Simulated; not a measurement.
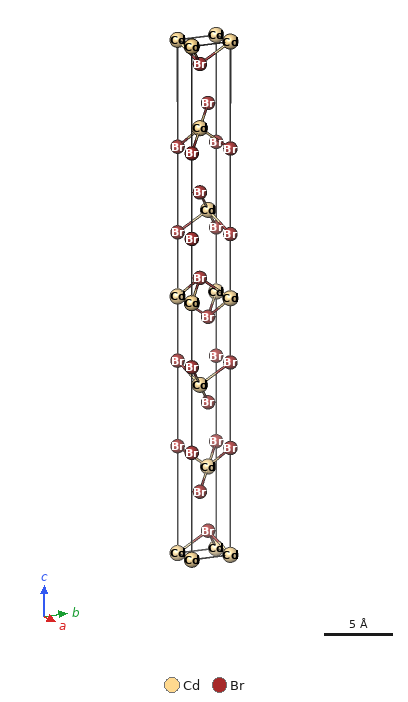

Figure 1. The structure (ball-and-stick view of the cell 3 times as large as that of the calculation, set on its symmetry axes, seen slightly off an axis). An atom can appear more than once, as a periodic image. Near neighbours in the periodic cell (some may lie outside the picture): Cd has 6 Br at 2.82 Å; Br has 3 Cd at 2.82 Å.

**Run report: CdBr2, single-point calculation**

- system: CdBr2 (R-3m, 6 atoms in the cell)
- method: DFT, PBE, plane waves, PAW, no spin polarisation

The structure derives from a Materials Project entry. The geometry comes from this level: r2scan-rvv10 (a point of a series of volumes). It belongs to a series of runs on one base structure; here: volume +4%. Figures and captions count atoms from 1; the log counts them from 0 in places.

## The input
```yaml
crystal:
  lattice:
    - [2.0161645392, 1.1640331394, 12.7132975768]
    - [-2.0161645392, 1.1640331394, 12.7132975768]
    - [0.0, -2.3280662788, 12.7132975768]
  atoms:
    - { symbol: Cd, position: [0.0, 0.0, 0.0] }
    - { symbol: Cd, position: [0.5, 0.5, 0.5] }
    - { symbol: Br, position: [0.2082894514, 0.2082894514, 0.2082894514] }
    - { symbol: Br, position: [0.7917105486, 0.7917105486, 0.7917105486] }
    - { symbol: Br, position: [0.6250395228, 0.6250395228, 0.6250395228] }
    - { symbol: Br, position: [0.3749604772, 0.3749604772, 0.3749604772] }
kpoints:
  mp_grid: { grid: [4, 4, 4] }
hamiltonian:
  xc: pbe
scf:
  occupations: { method: fermi_dirac, width: 0.02 }
  n_extra_bands: 5
output:
  forces: true
  stress: true
  eigenvalues: true
basis:
  ecutwfc: 260
```

Machine: 2 threads of Arm Neoverse V1, 24 GiB of memory available, shared host.

Launch command:
```bash
dft run input.yaml --threads 2 --pin off --max-ram 3686MiB --backend cpu --events-out ev --progress --plain --runs-dir out
```

## Log
```
Warning: basis.ecutwfc = 260 eV is below the records' recommended 420 eV, and the density's cutoff is lower with it unless basis.ecutrho_ratio is high enough to keep the records' density cutoff: compare with a run at a higher cutoff
basis.fft_grid_basis auto: the FFT boxes are laid along the combinations [[1, 0, -1], [0, 1, -1], [0, 0, 1]] of the cell's own vectors, 4.032, 4.032 and 12.925 Å long. The dense box has 24×24×72 points. Along the cell's own vectors, as sized, it would have 72×72×72, 9.00 times as many. Of the 12 symmetry operations that the crystal satisfies within crystal.symmetry.tolerance (time reversal apart; of a slab, those that keep its plane) the dense box along the cell's own vectors carries 12, and the one as laid loses 8 of those. basis.fft_grid_basis: typed keeps the cell's own vectors: state it where this run's energies or levels are differenced outside the engine with another run's, or held beside a run that keeps those vectors.
scf.n_extra_bands = 5 over 34 filled bands (N_el = 68.0): the run solves 39 bands
Engine: dft, aarch64-unknown-linux-gnu
Pseudopotentials: kind: paw
Pseudopotential: Cd, paw, valence charge 20, recommended cutoff 420 eV (normal), Cd.paw
Pseudopotential: Br, paw, valence charge 7, recommended cutoff 420 eV (normal), Br.paw
Functional definition: PBE
  parameter kappa = 0.804
  parameter beta = 0.06672455060314922
  exchange = pbe_x(kappa = kappa, mu = beta*pi^2/3)
  correlation = pbe_c(beta = beta)
Crystal: 6 atoms, lattice volume = 179.020 Å³
Basis set: ecut = 260 eV, 1695 PW (Γ), FFT grids on a1−a3, a2−a3, a3, exchange–correlation on 48×48×144 points (8 copies of the dense FFT grid, shifted against one another)
Bands: 39, of which v1, the nominal top of the filled ones, is band 34 counted from 1 (33 counted from 0)
Symmetry: 12 space group operations
Space group: R-3m (ITA 166), of the structure as read, at distance tolerance 5.6e-5 Å
k-points: 13 of 64
Non-local potential: Cd, projectors of the file, l = 0: 3, l = 1: 2, l = 2: 2, l = 3: 1
Non-local potential: Br, projectors of the file, l = 0: 2, l = 1: 2, l = 2: 2
PAW form: soft (Blöchl's): semilocal exchange-correlation on the pseudo side does not see the compensation charge
PAW one-centre angular grid: Cd, 590 points (default); XC on 64 Gauss nodes
PAW one-centre angular grid: Br, 110 points (default); XC on 64 Gauss nodes
Initial density: superposition of atomic densities (neutral atoms: chi_scale 0, normalization atom), corrected by the library's trained network
Initial wavefunctions: pseudopotential atomic-orbital guess
Functional: x = pbe(κ = 0.804, μ = 0.2195149727645171), c = pbe(β = 0.06672455060314922)
SCF iter   1: F=—  HF=-27644.522908 eV  |F-HF|=—  |Δ(HF+E_count)|=         —  Δρ=1.36e-2  dr2=1.25e-1  ethr=1.77e-3  ⟨swp⟩=7.8  Hψ=2128  notcnv=0
preconditioner: auto → Resta (q_TF=auto, 2.322 Å⁻¹)  ε∞=4.3  [insulator: Δε(μ)=2.763 eV  Ē_g=10.941 eV  σ=0.020 eV  W_gap=1.00  n_scr=44 (ndim 8)  ℏωp=20.0 eV  f_vac=0.097  D(μ)=0.00/eV (n_scr^D=0)  ε∞_Penn≈4.3]
SCF iter   2: F=—  HF=-27644.465024 eV  |F-HF|=—  |Δ(HF+E_count)|=   5.79e-2  Δρ=3.76e-3  dr2=7.97e-3  ethr=1.84e-4  ⟨swp⟩=2.5  Hψ=1126  notcnv=0  defer=13
SCF iter   3: F=—  HF=-27644.466119 eV  |F-HF|=—  |Δ(HF+E_count)|=   1.10e-3  Δρ=1.60e-3  dr2=1.66e-3  ethr=1.17e-5  ⟨swp⟩=2.0  Hψ=832  notcnv=0  defer=13
SCF iter   4: F=—  HF=-27644.466637 eV  |F-HF|=—  |Δ(HF+E_count)|=   5.18e-4  Δρ=1.79e-4  dr2=4.97e-5  ethr=2.44e-6  ⟨swp⟩=2.3  Hψ=832  notcnv=0  defer=13
SCF iter   5: F=—  HF=-27644.466487 eV  |F-HF|=—  |Δ(HF+E_count)|=   1.50e-4  Δρ=4.40e-5  dr2=2.96e-6  ethr=7.31e-8  ⟨swp⟩=2.7  Hψ=913  notcnv=0  defer=13
SCF iter   6: F=—  HF=-27644.466487 eV  |F-HF|=—  |Δ(HF+E_count)|=   1.40e-7  Δρ=1.36e-5  dr2=4.99e-7  ethr=4.35e-9  ⟨swp⟩=2.6  Hψ=911  notcnv=0  defer=13
SCF iter   7: F=-27644.466487 eV  HF=-27644.466487 eV  |F-HF|=2.02e-8  |Δ(HF+E_count)|=   7.14e-8  Δρ=3.78e-6  dr2=6.90e-8  ethr=1.47e-10  ⟨swp⟩=9.9  Hψ=2135  notcnv=0
SCF 1 converged in 7 iterations: F = -27644.466487 eV  dr2 = 6.90e-8
  greatest PAW one-centre occupation: 1.005 electrons in one spin orbital (limit 2), on the Cd atom at site 1 (counted from 0), in its partial waves of l = 2
```

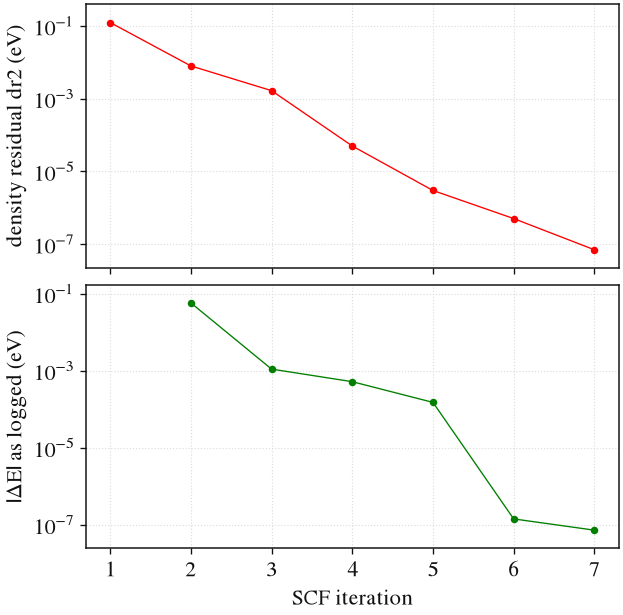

Figure 2. Convergence of the self-consistent field: density residual dr2 and size of the energy change against the SCF iteration. The residual falls at every step.

```
SCF converged after 7 iterations
Free energy (F): -27644.466487 eV
Harris-Foulkes:  -27644.466487 eV  (|F-HF|=2.02e-8)
Internal energy: -27644.466487 eV  (E = F + TS)
E sigma→0 (E₀):  -27644.466487 eV
Fermi energy:    5.201574 eV
--- Per-component energies (eV) ---
  E_band       = -1168.092040
  E_kinetic    = 1556.222573
  E_local      = -10427.086221  (includes V_loc(G=0)·N_el)
  E_nonlocal   = 338.333314
  E_hartree    = 4677.931660
  E_xc         = -1410.917552
  E_vxc        = -857.019624  (∫ρ·V_xc dr)
  E_paw        = -17155.273449  (= ΣΔE_a)
  E_vpaw       = -1134.404361  (= ΣTr[D̂ρ^β])
  E_aug_tail   = -0.000042  (compensation charges beyond the density's cutoff)
  E_ewald      = -5223.676771
  E_smearing   = -0.000000  (= −TS)
  E_closure    = 0.000000  (closes the sum)
  Σ components = -27644.466487   (vs F -27644.466487, Δ=0.00e0)
--- Forces (eV/Å), atoms counted from 1 ---
  atom   1  Cd     0.00000000     0.00000000    -0.00000000
  atom   2  Cd    -0.00000000     0.00000000     0.00000000
  atom   3  Br     0.00000000     0.00000000    -0.11086793
  atom   4  Br     0.00000000    -0.00000000     0.11086793
  atom   5  Br     0.00000000     0.00000000     0.11307392
  atom   6  Br     0.00000000    -0.00000000    -0.11307392
  max |Σ_I F_I| component: 4.16e-17 eV/Å
--- Stress (GPa, compression-positive) ---
        0.663752       0.000000       0.000000
        0.000000       0.663752      -0.000000
        0.000000      -0.000000       0.574046
  P = ⅓ Tr σ = 0.6339 GPa (6.339 kbar)
--- Band table (eV; the first three rows and the last of 13) ---
  k-point 0: bands = ["-97.3962", "-97.3954", "-58.3727", "-58.3726", "-58.3726", "-58.3704", "-58.3704", "-58.3666", "-9.7890", "-9.6468", "-9.4064", "-9.2368", "-3.2400", "-3.2400", "-3.2234", "-3.2234", "-3.1050", "-3.0886", "-2.9811", "-2.9811", "-2.9628", "-2.9628", "0.5232", "1.0957", "2.4851", "3.2998", "3.2998", "3.4175", "3.4175", "3.6574", "3.6574", "3.6787", "3.7837", "3.7837", "6.5725", "7.7550", "9.1818", "9.2484", "11.8685"]
  k-point 1: bands = ["-97.3975", "-97.3968", "-58.3761", "-58.3747", "-58.3747", "-58.3729", "-58.3725", "-58.3706", "-9.5804", "-9.4812", "-9.3477", "-9.2314", "-3.1919", "-3.1899", "-3.1587", "-3.1427", "-3.0174", "-3.0152", "-3.0037", "-2.9927", "-2.9652", "-2.9632", "0.6877", "0.7119", "1.8920", "2.1825", "2.6091", "2.8543", "2.9179", "2.9235", "3.0168", "3.6308", "3.7207", "3.7271", "7.8391", "7.8837", "9.8493", "10.4428", "11.4584"]
  k-point 2: bands = ["-97.3978", "-97.3971", "-58.3774", "-58.3769", "-58.3760", "-58.3755", "-58.3709", "-58.3701", "-9.3174", "-9.3138", "-9.2641", "-9.2588", "-3.1821", "-3.1793", "-3.1399", "-3.1374", "-2.9909", "-2.9829", "-2.9031", "-2.8990", "-2.8606", "-2.8562", "0.3811", "0.3947", "1.1560", "1.2022", "2.3334", "2.4242", "2.4890", "2.4891", "3.4695", "3.5471", "3.6071", "3.6074", "7.4564", "7.4862", "9.9330", "9.9839", "11.6025"]
  k-point 12: bands = ["-97.3970", "-97.3964", "-58.3732", "-58.3732", "-58.3729", "-58.3727", "-58.3727", "-58.3722", "-9.7378", "-9.7342", "-9.3140", "-9.3094", "-3.2385", "-3.2385", "-3.2369", "-3.2369", "-3.0992", "-3.0990", "-2.9837", "-2.9837", "-2.9809", "-2.9809", "0.7494", "0.7535", "3.0870", "3.0980", "3.3484", "3.3484", "3.3497", "3.3497", "3.7289", "3.7289", "3.7296", "3.7296", "7.1620", "7.1803", "9.2390", "9.2482", "11.9212"]
```

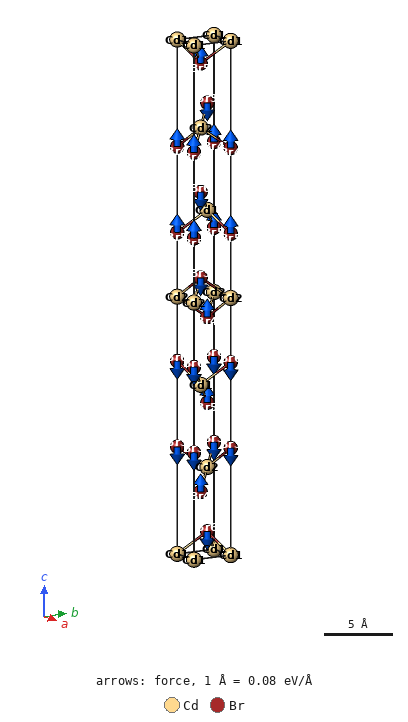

Figure 3. Forces on the atoms as blue arrows (ball-and-stick view of the cell 3 times as large as that of the calculation, set on its symmetry axes, seen slightly off an axis; atoms are numbered from 1 in the order of the input). The largest act on all 4 Br atoms (0.11 eV/Å). The geometry is not a stationary point of this energy.

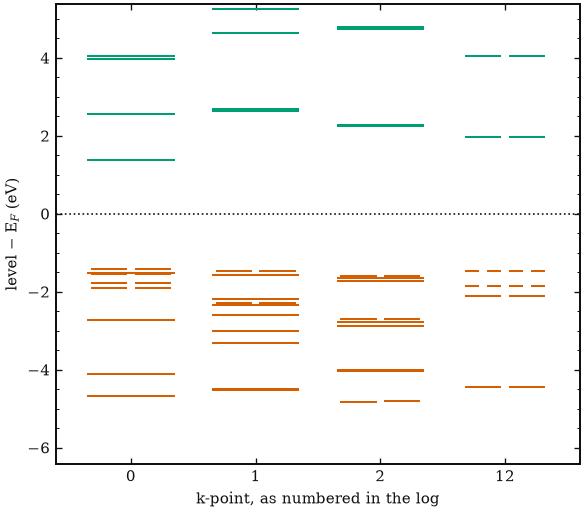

Figure 4. Kohn–Sham levels near the Fermi level (dotted) at the few k-points that the log prints; levels within 0.02 eV of each other stand side by side. Among these points the highest filled and lowest empty levels are 2.79 eV apart, which is the gap on the mesh.

## Results in brief

- outcome: converged
- space group (tolerance 0.01 Å): R-3m (166)
- electrons treated: 68
- free energy: −27644.4665 eV
- Fermi energy: 5.202 eV
- gap on the k-point mesh: 2.79 eV
- pressure: 0.63 GPa
- largest force (length of the vector): 0.113 eV/Å
- wall time: 1.6 s (CPU time 3 s)
- peak memory: 0.35 GiB

## Remarks

Warnings of the run: the cutoff is below the recommended one.
